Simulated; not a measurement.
# How the atoms of Cs₂Se vibrate

Cs₂Se (space group Fm3̄m, No. 225). The arrows show how the atoms move in two of the vibrations at the zone centre; half a period later all arrows turn round. Modes computed with LDA by density-functional perturbation theory on 2 × 2 × 2 wavevectors (a plane-wave cutoff of 420 eV and 10 × 10 × 10 k-points), at the computed lattice constants.

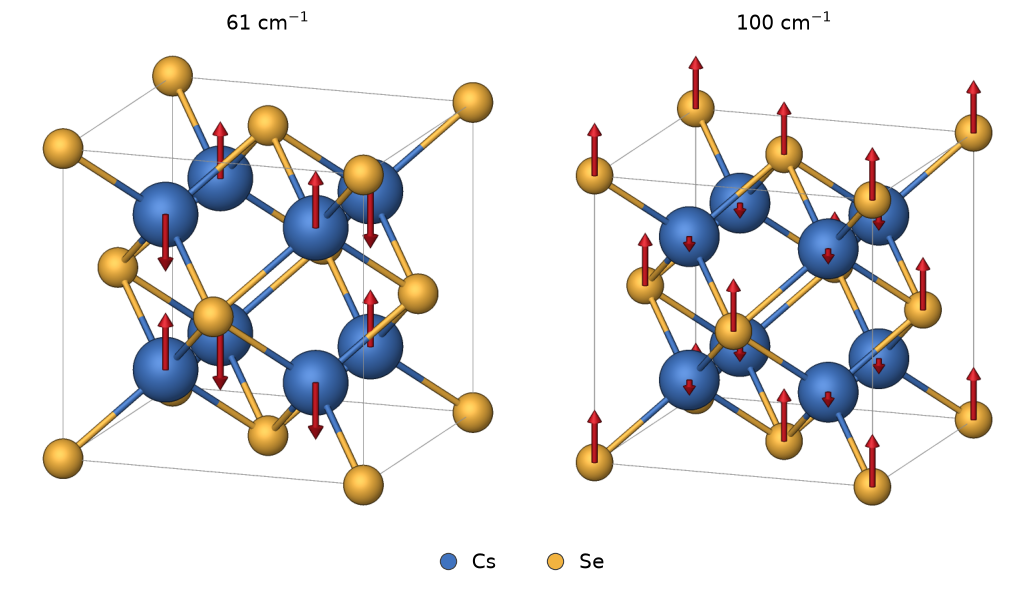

The mode at 61 cm⁻¹ is threefold, so the motion can also point elsewhere; in it only Cs atoms move. It absorbs no infrared light. The mode at 100 cm⁻¹ is threefold, so the motion can also point elsewhere; in it Se has 77 % of the kinetic energy. The electric field that a polar vibration sets up near the zone centre splits off a longitudinal mode at a higher frequency, which isn't drawn here.

The run says nothing on whether this crystal structure is the stable one.

Measured cost: 7.1 min on 4 threads of Arm Neoverse V2, shared host (DFPT phonons, LDA, Cs2Se, 3 atoms, k-mesh 10×10×10, cutoff 420 eV, q-mesh 2×2×2).
